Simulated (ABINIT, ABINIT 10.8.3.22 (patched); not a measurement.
## NaHO (R3m): RPA correlation energy against the basis

How does the RPA correlation energy of NaHO (R3m) approach its basis limit?

Method: LDA and many-body steps on it, plane waves, in ABINIT 10.8.3.22 (patched build).

## 1. Starting point

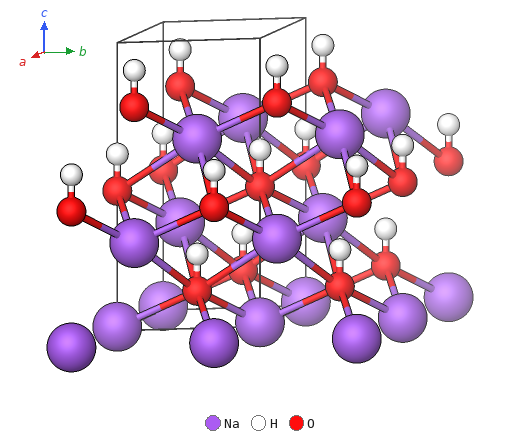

The cell as given, slightly off an axis (sodium purple, hydrogen white, oxygen red). 2×2×1 cells are drawn. This picture shows the conventional cell, with its axes. Bonds to atoms that aren't drawn are left out. Some periodic images of atoms are drawn too.

The cell and positions are those that the Materials Project relaxed with its own functionals (PBE, PBE+U or r2SCAN), kept fixed.

## 2. Empty states on the mesh, 4×4×4 mesh, 113 bands

This step: ABINIT 10.8.3.22 (patched build); DFT, LDA, plane waves, norm-conserving pseudopotentials.

The sums over transitions need many empty states on a uniform mesh; this step solves for them.

run.abi

```
acell 3*1.0 Angstrom
rprim 
  1.905653384186 1.100229494321 2.540512334809
  -1.905653384186 1.100229494321 2.540512334809
  -0.000000000000 -2.200458988704 2.540512334782
ntypat 3
znucl 11 1 8
natom 3
typat 1 2 3
xred 
  0.014030000000 0.014030000000 0.014030000000
  0.613306000000 0.613306000000 0.613306000000
  0.485869000000 0.485869000000 0.485869000000
pp_dirpath "pseudos"
pseudos "Na.upf, H.upf, O.upf"
ecut 38
ngkpt 4 4 4
nshiftk 1
shiftk 0 0 0
kptopt 1
chksymbreak 0
iscf -2
irdden 1
istwfk *1
nband 113
nbdbuf 10
tolwfr 1e-09
nstep 60
prtvol 0
indata_prefix "in"
outdata_prefix "out"
tmpdata_prefix "tmp"
```

Launch:

```sh
> abinit run.abi > log
```

Numbers of over 12 decimals in the logs are rounded to 6 here.

The log of the run:

```text
.Version 10.8.3.22 of ABINIT. v10.8.2 released Aug 2026.

 Symmetries : space group R3 m (#160); Bravais hR (rhombohedral)
[... echo of the input left out ...]
== DATASET  1 ==================================================================
-   mpi_nproc: 1, omp_nthreads: -1 (-1 if OMP is not activated)

--- !DatasetInfo
iteration_state: {dtset: 1, }
dimensions: {natom: 3, nkpt: 13, mband: 113, nsppol: 1, nspinor: 1, nspden: 1, mpw: 2428, }
cutoff_energies: {ecut:  38.0, pawecutdg:  -1.0, }
electrons: {nelect:   1.60000000E+01, charge:   0.00000000E+00, occopt:   1.00000000E+00, tsmear:   1.00000000E-02, }

 Real(R)+Recip(G) space primitive vectors, cartesian coordinates (Bohr,Bohr^-1):
 R(1)=  3.6011630  2.0791324  4.8008725  G(1)=  0.1388440  0.0801616  0.0694318
 R(2)= -3.6011630  2.0791324  4.8008725  G(2)= -0.1388440  0.0801616  0.0694318
 R(3)=  0.0000000 -4.1582648  4.8008725  G(3)=  0.0000000 -0.1603233  0.0694318
 Unit cell volume ucvol=  2.1567329E+02 bohr^3
 Angles (23,13,12)=  6.90815328E+01  6.90815328E+01  6.90815328E+01 degrees

 getcut: wavevector=  0.0000  0.0000  0.0000  ngfft=  36  36  36
         ecut(hartree)=     38.000   => boxcut(ratio)=   2.04363

--- Pseudopotential description ------------------------------------------------
- Na Generated using ONCVPSP code by D. R. Hamann
- 11.00000   9.00000  180309                  znucl, zion, pspdat
12 -1012 1 -1 1968                            pspcod,pspxc,lmax,lloc,mmax
     nproj     2     2     0
  pspatm : epsatm=    9.37365322
         --- l  ekb(1:nproj) -->
             0    2.664741   -0.674314
             1   -6.796556   -2.419774
 pspatm: atomic psp has been read  and splines computed

- H Generated using ONCVPSP code by D. R. Hamann
-  1.00000   1.00000  180309                  znucl, zion, pspdat
12 -1012 1 -1 1180                            pspcod,pspxc,lmax,lloc,mmax
     nproj     2     1     0
  pspatm : epsatm=    0.35439867
         --- l  ekb(1:nproj) -->
             0   -1.665338   -0.519510
             1   -0.275071
 pspatm: atomic psp has been read  and splines computed

- O Generated using ONCVPSP code by D. R. Hamann
-  8.00000   6.00000  201201                  znucl, zion, pspdat
12 -1012 2 -1 926                             pspcod,pspxc,lmax,lloc,mmax
     nproj     2     2     1
  pspatm : epsatm=    6.27558587
         --- l  ekb(1:nproj) -->
[...]
2   -1.033686
 pspatm: atomic psp has been read  and splines computed

--------------------------------------------------------------------------------

================================================================================
 prteigrs : about to open file out_EIG
 Non-SCF case, kpt    1 (  0.00000  0.00000  0.00000), residuals and eigenvalues=
  2.01E-10  8.42E-11  5.75E-10  2.98E-11  2.34E-10  5.47E-11  1.45E-10  4.23E-10
  9.95E-10  4.72E-11  6.50E-10  4.69E-10  1.70E-10  2.26E-10  8.55E-10  1.83E-10
  7.95E-10  8.07E-10  2.86E-11  4.27E-10  2.83E-10  5.57E-10  2.38E-11  3.29E-10
[...]
3.05E-04
 -1.8105E+00 -7.9962E-01 -7.9962E-01 -7.9887E-01 -6.4460E-01 -1.4598E-01
 -2.5807E-02 -2.5807E-02  8.7194E-02  4.4655E-01  4.4655E-01  4.5892E-01
  5.9542E-01  6.3627E-01  6.3627E-01  7.0792E-01  7.0792E-01  8.2733E-01
[...]
4.0702E+00  4.0809E+00  4.1754E+00  4.1754E+00  4.1984E+00  4.2529E+00
  4.2774E+00  4.2912E+00  4.2912E+00  4.3555E+00  4.3555E+00  4.4560E+00
  4.4560E+00  4.4890E+00  4.5149E+00  4.6465E+00  4.6485E+00
 prteigrs : prtvol=0 or 1, do not print more k-points.

--- !ResultsGS
iteration_state: {dtset: 1, }
comment   : Summary of ground state results
lattice_vectors:
- [  3.6011630,   2.0791324,   4.8008725, ]
- [ -3.6011630,   2.0791324,   4.8008725, ]
- [ -0.0000000,  -4.1582648,   4.8008725, ]
lattice_lengths: [   6.35134,    6.35134,    6.35134, ]
lattice_angles: [ 69.082,  69.082,  69.082, ] # degrees, (23, 13, 12)
lattice_volume:   2.1567329E+02
convergence: {deltae:  0.000E+00, res2:  0.000E+00, residm:  9.972E-10, diffor:  0.000E+00, }
etotal    :  -6.27573948E+01
entropy   :   0.00000000E+00
fermie    :  -2.58065891E-02
cartesian_stress_tensor: null
pressure_GPa: null
xred      :
- [  1.4030E-02,   1.4030E-02,   1.4030E-02, Na]
- [  6.1331E-01,   6.1331E-01,   6.1331E-01,  H]
- [  4.8587E-01,   4.8587E-01,   4.8587E-01,  O]
cartesian_forces: null
force_length_stats: {min: null, max: null, mean: null, }

 Integrated electronic density in atomic spheres:
 ------------------------------------------------
 Atom  Sphere_radius  Integrated_density
[...]
================================================================================

 ----iterations are completed or convergence reached----

 Mean square residual over all n,k,spin=   35.759E-11; max=  99.716E-11
 reduced coordinates (array xred) for    3 atoms
[...]
0.613306000000      0.613306000000      0.613306000000
       0.485869000000      0.485869000000      0.485869000000

 cartesian coordinates (angstrom) at end:
    1     -0.000000    -8.7e-13     0.106930
    2     -0.000000    -3.803e-11     4.674334
    3      0.000000    -3.012e-11     3.703069
 length scales=  1.889726125908  1.889726125908  1.889726125908 bohr
              =  1.000000000000  1.000000000000  1.000000000000 angstroms
 prteigrs : about to open file out_EIG
 Eigenvalues (hartree) for nkpt=  13  k points:
 kpt#   1, nband=113, wtk=  0.01563, kpt=  0.0000  0.0000  0.0000 (reduced coord)
[...]
4.07024    4.08089    4.17536    4.17536    4.19843    4.25291    4.27739    4.29117
   4.29117    4.35551    4.35551    4.45601    4.45602    4.48905    4.51485    4.64651
   4.64852
 prteigrs : prtvol=0 or 1, do not print more k-points.

== END DATASET(S) ==============================================================
================================================================================

 -outvars: echo values of variables after computation  --------
            nband         113
             nkpt          13
          spgroup         160
 [... the other variables as echoed above ...]

 Calculation completed.
```

Run time: 2.3 min. Hardware: 1 MPI rank of Arm Neoverse N1, shared host; peak memory 0.11 GiB.

This step gave:

| Quantity | Value |
| --- | --- |
| gap | 3.075 eV |
| k of the valence top | 0, 0, 0 |
| k of the conduction bottom | 0, 0, 0 |
| least direct gap | 3.075 eV |
| k points computed | 13 |
| lowest point of the top converged band, above the valence top | 111.0954 eV |

On this mesh the gap is 3.075 eV.

The density comes from a self-consistent run that is not shown.

## 3. RPA energy: 4×4×4 mesh, 23 bands, screening to 43.5 eV

The RPA dielectric matrix is built and inverted for each q.

This step: RPA screening on LDA, plane waves, norm-conserving pseudopotentials.

Edit run.abi of step 2 so:

```diff
@@ -21,10 +21,15 @@
 chksymbreak 0
-iscf -2
-irdden 1
 istwfk *1
-nband 113
-nbdbuf 10
-tolwfr 1e-09
-nstep 60
-prtvol 0
+occopt 1
+irdwfk 1
+optdriver 3
+nband 23
+ecuteps 1.6
+inclvkb 2
+awtr 1
+symchi 1
+gwcalctyp 1
+nfreqre 0
+nfreqim 8
+gwrpacorr 1
 indata_prefix "in"
```

Launch:

```sh
> abinit run.abi > log
```

The log of the run:

```text
.Version 10.8.3.22 of ABINIT. v10.8.2 released Aug 2026.

 Symmetries : space group R3 m (#160); Bravais hR (rhombohedral)
[... echo of the input left out ...]
== DATASET  1 ==================================================================
-   mpi_nproc: 1, omp_nthreads: -1 (-1 if OMP is not activated)

--- !DatasetInfo
iteration_state: {dtset: 1, }
dimensions: {natom: 3, nkpt: 13, mband: 23, nsppol: 1, nspinor: 1, nspden: 1, mpw: 2428, }
cutoff_energies: {ecut:  38.0, pawecutdg:  -1.0, }
electrons: {nelect:   1.60000000E+01, charge:   0.00000000E+00, occopt:   1.00000000E+00, tsmear:   1.00000000E-02, }

 SCREENING: Calculation of the susceptibility and dielectric matrices

 Based on a program developped by R.W. Godby, V. Olevano, G. Onida, and L. Reining.
 Incorporated in ABINIT by V. Olevano, G.-M. Rignanese, and M. Torrent.
.Using double precision arithmetic ; gwpc =  8

[... cell and pseudopotentials left out ...]
--------------------------------------------------------------------------------

 ==== K-mesh for the wavefunctions ====
 Number of points in the irreducible wedge :    13
[... list of points left out ...]
 Together with  6 symmetry operations and time-reversal symmetry
 yields    64 points in the full Brillouin Zone.

 ==== Q-mesh for the screening function ====
 Number of points in the irreducible wedge :    13
[... list of points left out ...]
 Together with  6 symmetry operations and time-reversal symmetry
 yields    64 points in the full Brillouin Zone.

 setmesh: FFT mesh size selected  =    24x   24x   24
          total number of points  =        13824

 vcoul_init : cutoff-mode = AUXILIARY_FUNCTION
 q-points for optical limit:   1
     1)      0.000010    0.000020    0.000030

- screening: taking advantage of time-reversal symmetry
- Maximum band index for partially occupied states nbvw = 8
- Remaining bands to be divided among processors   nbcw = 15
- Number of bands treated by each node ~15

 Number of electrons calculated from density =   16.0000; Expected =   16.0000
 average of density, n =  0.074186
 r_s =    1.4764
 omega_plasma =   26.2735 [eV]

 calculating chi0 at frequencies [eV] :
  1    0.000000E+00    0.000000E+00
  2    0.000000E+00    1.343289E+03
  3    0.000000E+00    2.404413E+02
[...]
8    0.000000E+00    3.079585E+00
  9    0.000000E+00    5.512287E-01

--------------------------------------------------------------------------------
  q-point number  1        q = ( 0.000000, 0.000000, 0.000000) [r.l.u.]
--------------------------------------------------------------------------------
[... chi0 elements left out ...]
  [... further frequencies ...]

 For q-point:  0.000010 0.000020 0.000030
  dielectric constant =   2.3786
  dielectric constant without local fields =   2.5581

  Average fulfillment of the sum rule on Im[epsilon] for q-point    1 :     21.65  [%]
[... wings left out ...]
  q-point number  2        q = ( 0.250000, 0.000000, 0.000000) [r.l.u.]
--------------------------------------------------------------------------------
[... chi0 elements left out ...]
  [... further frequencies ...]

  Average fulfillment of the sum rule on Im[epsilon] for q-point    2 :     36.95  [%]

 [... 11 further q-points ...]
```

The job ended after 22 s (1 MPI rank; peak memory 0.14 GiB).

This step gave:

```
ε∞ with local fields, on this mesh, along the program's q direction : 2.379
the same without local fields                                       : 2.558
plasma frequency                                                    : 26.27 eV
plane waves in the screening matrix                                 : 21
RPA correlation energy                                              : -2.992 eV
```

Local fields lower ε∞ by 7 %. On a Γ-centred mesh this coarse the value itself is usually too large, while a short band sum pulls it down.

## 4. RPA energy: 4×4×4 mesh, 41 bands, screening to 70.7 eV

Edit run.abi of step 3 so:

```diff
@@ -25,4 +25,4 @@
 optdriver 3
-nband 23
-ecuteps 1.6
+nband 41
+ecuteps 2.6
 inclvkb 2
```

Launch:

```sh
> abinit run.abi > log
```

The log of the run:

```text
.Version 10.8.3.22 of ABINIT. v10.8.2 released Aug 2026.

 Symmetries : space group R3 m (#160); Bravais hR (rhombohedral)
[... echo of the input left out ...]
== DATASET  1 ==================================================================
-   mpi_nproc: 1, omp_nthreads: -1 (-1 if OMP is not activated)

--- !DatasetInfo
iteration_state: {dtset: 1, }
dimensions: {natom: 3, nkpt: 13, mband: 41, nsppol: 1, nspinor: 1, nspden: 1, mpw: 2428, }
cutoff_energies: {ecut:  38.0, pawecutdg:  -1.0, }
electrons: {nelect:   1.60000000E+01, charge:   0.00000000E+00, occopt:   1.00000000E+00, tsmear:   1.00000000E-02, }

 SCREENING: Calculation of the susceptibility and dielectric matrices

 Based on a program developped by R.W. Godby, V. Olevano, G. Onida, and L. Reining.
 Incorporated in ABINIT by V. Olevano, G.-M. Rignanese, and M. Torrent.
.Using double precision arithmetic ; gwpc =  8

[... cell and pseudopotentials left out ...]
--------------------------------------------------------------------------------

 ==== K-mesh for the wavefunctions ====
 Number of points in the irreducible wedge :    13
[...]
- Number of bands treated by each node ~33

 Number of electrons calculated from density =   16.0000; Expected =   16.0000
 average of density, n =  0.074186
 r_s =    1.4764
 omega_plasma =   26.2735 [eV]

 calculating chi0 at frequencies [eV] :
  1    0.000000E+00    0.000000E+00
  2    0.000000E+00    1.343289E+03
  3    0.000000E+00    2.404413E+02
[...]
8    0.000000E+00    3.079585E+00
  9    0.000000E+00    5.512287E-01

--------------------------------------------------------------------------------
  q-point number  1        q = ( 0.000000, 0.000000, 0.000000) [r.l.u.]
--------------------------------------------------------------------------------
[... chi0 elements left out ...]
  [... further frequencies ...]

 For q-point:  0.000010 0.000020 0.000030
  dielectric constant =   2.3898
  dielectric constant without local fields =   2.5976

  Average fulfillment of the sum rule on Im[epsilon] for q-point    1 :     39.96  [%]
[... wings left out ...]
  q-point number  2        q = ( 0.250000, 0.000000, 0.000000) [r.l.u.]
--------------------------------------------------------------------------------
[... chi0 elements left out ...]
  [... further frequencies ...]

  Average fulfillment of the sum rule on Im[epsilon] for q-point    2 :     54.47  [%]

 [... 11 further q-points ...]
```

It took 53 s on 1 MPI rank; peak memory 0.19 GiB.

This step gave:

```yaml
eps_infinity_with_local_fields_on_this_mesh_along_the_program_s_q_direction: 2.390
the_same_without_local_fields: 2.598
plasma_frequency: 26.27 eV
plane_waves_in_the_screening_matrix: 51
rpa_correlation_energy: -5.986 eV
```

## 5. RPA energy: 4×4×4 mesh, 69 bands, screening to 108.8 eV

Edit run.abi of step 4 so:

```diff
@@ -25,4 +25,4 @@
 optdriver 3
-nband 41
-ecuteps 2.6
+nband 69
+ecuteps 4
 inclvkb 2
```

Launch:

```sh
> abinit run.abi > log
```

The log of the run:

```text
.Version 10.8.3.22 of ABINIT. v10.8.2 released Aug 2026.

 Symmetries : space group R3 m (#160); Bravais hR (rhombohedral)
[... echo of the input left out ...]
== DATASET  1 ==================================================================
-   mpi_nproc: 1, omp_nthreads: -1 (-1 if OMP is not activated)

--- !DatasetInfo
iteration_state: {dtset: 1, }
dimensions: {natom: 3, nkpt: 13, mband: 69, nsppol: 1, nspinor: 1, nspden: 1, mpw: 2428, }
cutoff_energies: {ecut:  38.0, pawecutdg:  -1.0, }
[...]
[... chi0 elements left out ...]
  [... further frequencies ...]

 For q-point:  0.000010 0.000020 0.000030
  dielectric constant =   2.3855
  dielectric constant without local fields =   2.6106

  Average fulfillment of the sum rule on Im[epsilon] for q-point    1 :     55.91  [%]
[... wings left out ...]
  q-point number  2        q = ( 0.250000, 0.000000, 0.000000) [r.l.u.]
--------------------------------------------------------------------------------
[... chi0 elements left out ...]
  [... further frequencies ...]

  Average fulfillment of the sum rule on Im[epsilon] for q-point    2 :     68.49  [%]

 [... 11 further q-points ...]
```

Elapsed: 2 min, on 1 MPI rank; peak memory 0.28 GiB.

This step gave:

```yaml
eps_infinity_with_local_fields_on_this_mesh_along_the_program_s_q_direction: 2.385
the_same_without_local_fields: 2.611
plasma_frequency: 26.27 eV
plane_waves_in_the_screening_matrix: 89
rpa_correlation_energy: -8.757 eV
```

## 6. RPA energy: 4×4×4 mesh, 103 bands, screening to 144.2 eV

Edit run.abi of step 5 so:

```diff
@@ -25,4 +25,4 @@
 optdriver 3
-nband 69
-ecuteps 4
+nband 103
+ecuteps 5.3
 inclvkb 2
```

Launch:

```sh
> abinit run.abi > log
```

The log of the run:

```text
.Version 10.8.3.22 of ABINIT. v10.8.2 released Aug 2026.

 Symmetries : space group R3 m (#160); Bravais hR (rhombohedral)
[... echo of the input left out ...]
== DATASET  1 ==================================================================
-   mpi_nproc: 1, omp_nthreads: -1 (-1 if OMP is not activated)

--- !DatasetInfo
iteration_state: {dtset: 1, }
dimensions: {natom: 3, nkpt: 13, mband: 103, nsppol: 1, nspinor: 1, nspden: 1, mpw: 2428, }
cutoff_energies: {ecut:  38.0, pawecutdg:  -1.0, }
[...]
[... chi0 elements left out ...]
  [... further frequencies ...]

 For q-point:  0.000010 0.000020 0.000030
  dielectric constant =   2.3807
  dielectric constant without local fields =   2.6151

  Average fulfillment of the sum rule on Im[epsilon] for q-point    1 :     67.25  [%]
[... wings left out ...]
  q-point number  2        q = ( 0.250000, 0.000000, 0.000000) [r.l.u.]
--------------------------------------------------------------------------------
[... chi0 elements left out ...]
  [... further frequencies ...]

  Average fulfillment of the sum rule on Im[epsilon] for q-point    2 :     78.02  [%]

 [... 11 further q-points ...]
```

Wall time 4.7 min (1 MPI rank); peak memory 0.43 GiB.

This step gave:

```yaml
eps_infinity_with_local_fields_on_this_mesh_along_the_program_s_q_direction: 2.381
the_same_without_local_fields: 2.615
plasma_frequency: 26.27 eV
plane_waves_in_the_screening_matrix: 131
rpa_correlation_energy: -10.99 eV
```

## 7. RPA energy: 4×4×4 mesh, 41 bands, screening to 136.1 eV, 14 frequencies

Edit run.abi of step 6 so:

```diff
@@ -25,4 +25,4 @@
 optdriver 3
-nband 103
-ecuteps 5.3
+nband 41
+ecuteps 5
 inclvkb 2
@@ -32,3 +32,3 @@
 nfreqre 0
-nfreqim 8
+nfreqim 14
 gwrpacorr 1
```

Launch:

```sh
> abinit run.abi > log
```

The log of the run:

```text
.Version 10.8.3.22 of ABINIT. v10.8.2 released Aug 2026.

 Symmetries : space group R3 m (#160); Bravais hR (rhombohedral)
[... echo of the input left out ...]
== DATASET  1 ==================================================================
-   mpi_nproc: 1, omp_nthreads: -1 (-1 if OMP is not activated)

--- !DatasetInfo
iteration_state: {dtset: 1, }
dimensions: {natom: 3, nkpt: 13, mband: 41, nsppol: 1, nspinor: 1, nspden: 1, mpw: 2428, }
cutoff_energies: {ecut:  38.0, pawecutdg:  -1.0, }
[...]
[... chi0 elements left out ...]
  [... further frequencies ...]

 For q-point:  0.000010 0.000020 0.000030
  dielectric constant =   2.3720
  dielectric constant without local fields =   2.5976

  Average fulfillment of the sum rule on Im[epsilon] for q-point    1 :     38.08  [%]
[... wings left out ...]
  q-point number  2        q = ( 0.250000, 0.000000, 0.000000) [r.l.u.]
--------------------------------------------------------------------------------
[... chi0 elements left out ...]
  [... further frequencies ...]

  Average fulfillment of the sum rule on Im[epsilon] for q-point    2 :     53.76  [%]

 [... 11 further q-points ...]
```

The job ended after 94 s (1 MPI rank; peak memory 0.2 GiB).

Numbers from this step:

```
ε∞ with local fields, on this mesh, along the program's q direction : 2.372
the same without local fields                                       : 2.598
plasma frequency                                                    : 26.27 eV
plane waves in the screening matrix                                 : 113
RPA correlation energy                                              : -7.287 eV
```

## 8. The rungs together

Times are wall times on 1 MPI rank of Arm Neoverse N1, shared host, good to a factor of about two.

| bands | cutoff (eV) | plane waves | frequencies | E_c (eV/atom) | time |
| --- | --- | --- | --- | --- | --- |
| 23 | 43.5 | 21 | 8 | -0.997 | 22 s |
| 41 | 70.7 | 51 | 8 | -1.995 | 53 s |
| 69 | 108.8 | 89 | 8 | -2.919 | 2 min |
| 103 | 144.2 | 131 | 8 | -3.664 | 4.7 min |
| 41 | 136.1 | 113 | 14 | -2.429 | 94 s |

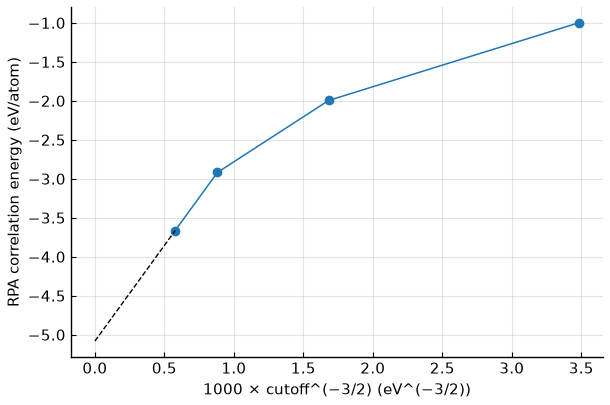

Correlation energy against the cutoff to the power −3/2; dashed, the line to the limit.

## 9. What came out

```
4×4×4 mesh, 23 bands, screening to 43.5 eV   : -0.997 eV/atom
4×4×4 mesh, 41 bands, screening to 70.7 eV   : -1.995 eV/atom
4×4×4 mesh, 69 bands, screening to 108.8 eV  : -2.919 eV/atom
4×4×4 mesh, 103 bands, screening to 144.2 eV : -3.664 eV/atom
limit by the two highest rungs               : -5.08 eV/atom
```

What this shows: Rows off the diagonal of bands and cutoff are checks and stay out of the ladder. The energy is still falling: −0.745 eV/atom over the last rung. A line in cutoff^(−3/2) puts the limit near -5.08 eV/atom, 39 % beyond the top rung; the pair below gives -3.94, so the estimate is rough. The value holds the valence electrons of these pseudopotentials alone, on one mesh; differences between structures converge far faster than the total.

[Paths, hosts, dates, memory and timing lines, banners, echoed tables and standing remarks are left out of the program output.]

[Logs are printed without paths, hosts, clocks, repeated set-up lines and the standing remarks that a program may print on its own settings, such as how far it seeks lower states.]

[Runs of the session that timed out or met a known fault of the program may be left out.]

[Hosts, paths, dates, database ids (printed as entryN), source tags and the programs' standing remarks are cut or masked in the printed files.]

[G0W0 gaps are taken among the corrected bands and points alone; a level outside them can change the order at an edge.]

[Where the unnamed code stands beside ABINIT at settings called matched, ABINIT's density can come from a denser mesh and the files from another edition; pairs whose starting gaps differed by over 0.03 eV were left out, so agreement reads better than it is.]
